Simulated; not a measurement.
## ZnAu (Pm-3m): vibrational entropy S against temperature, fitted and tested on a withheld row

System: ZnAu (Pm-3m), 1 Zn and 1 Au in the cell. Cell as run: a = 3.128, b = 3.128, c = 3.128 Å, angles 90.0, 90.0, 90.0°, 2 atoms. From the study “Lattice dynamics of ZnAu (Pm-3m)”.

Method: DFT PBEsol, scalar-relativistic, plane waves, PAW; PAW set soft_1. Settings shared by all rows: cutoff 420 eV, 16×16×16 k-mesh, 4×4×4 q-mesh, Methfessel-Paxton occupations, smearing width 0.2 eV, PAW set soft 1. The program's warnings: eigensolver not converged and vibrations at or below zero. No mode is imaginary at the 10 irreducible wavevectors solved, but between them the interpolated path dips to 3.1i cm⁻¹, so stability is not settled. The phonon runs are without spin polarisation, although the cell has an odd electron count. Spin-orbit coupling is left out, which can matter for the heavy elements here. A phonon run warned that its eigensolver left some bands unconverged in a pass. These are harmonic frequencies at zero temperature: anharmonic shifts, linewidths and thermal expansion are left out.

Harmonic thermodynamic functions per atom, from the density of states. Interpolated from a 4×4×4 q mesh.

Computed values, one withheld:

```tsv
temperature (K)	vibrational entropy S (J/mol-atom/K)
0	0.00
50	10.38
100	22.22
200	37.64
300	?
400	54.41
500	59.91
600	64.42
700	68.24
800	71.56
900	74.49
1000	77.11
```

Fit the rows given and predict the vibrational entropy S at temperature = 300 K.

**Law.** At high temperature the harmonic entropy is S = 3R [ln(T/θ₀) + 1] + b/T², with kθ₀ the geometric mean of ħω, so S − 3R ln T is a straight line in 1/T² (3R = 24.943 J/(mol K), T in K). Only rows from 300 K up are used. In symbols, S − 3R ln T = c0 + c1 (10⁴/T²), with vibrational entropy S in J/mol-atom/K.

**Fit.** Least squares on 7 rows: the means are 0.026951 for 10⁴/T² and -95.1433 for S − 3R ln T; the sums about the means are Sxx = 0.00210642 and Sxy = 0.0062609. So c1 = Sxy/Sxx = 2.9723 and c0 = -95.1433 − c1 × 0.026951 = -95.2234.

```tsv
temperature (K)	10⁴/T²	S − 3R ln T	computed	fit	computed − fit
400	0.0625	-95.0375	54.41	54.410	0.000
500	0.04	-95.1035	59.91	59.909	0.001
600	0.027778	-95.1412	64.42	64.420	0.000
700	0.020408	-95.1662	68.24	68.243	-0.003
800	0.015625	-95.1769	71.56	71.560	0.000
900	0.012346	-95.1849	74.49	74.488	0.002
1000	0.01	-95.1929	77.11	77.109	0.001
```

The intercept is 3R (1 − ln θ₀), so θ₀ = exp(1 − c0/3R) = 124 K, or 86 cm⁻¹.

**Prediction.** At temperature = 300 K, 10⁴/T² = 0.11111, the fit gives S − 3R ln T = -94.8931, so the law predicts 47.379 J/mol-atom/K. The computed value is 47.37 J/mol-atom/K, 0.009 below the prediction (under 0.1 % of it). The row lies beyond the fitted rows, so this is an extrapolation.

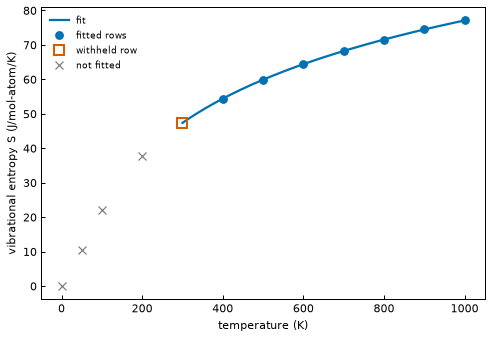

The rows, the fitted law and the withheld row.

Cost of the run (DFPT phonons, PBEsol, ZnAu, 2 atoms, k-mesh 16×16×16, cutoff 420 eV, q-mesh 4×4×4): 8.6 min of wall time on 4 threads of Arm Neoverse V2, shared host.

[Logs are printed without paths, hosts, clocks, repeated set-up lines and the standing remarks that a program may print on its own settings, such as how far it seeks lower states.]

[Hosts, paths, dates, database ids (printed as entryN), source tags and the programs' standing remarks are cut or masked in the printed files.]
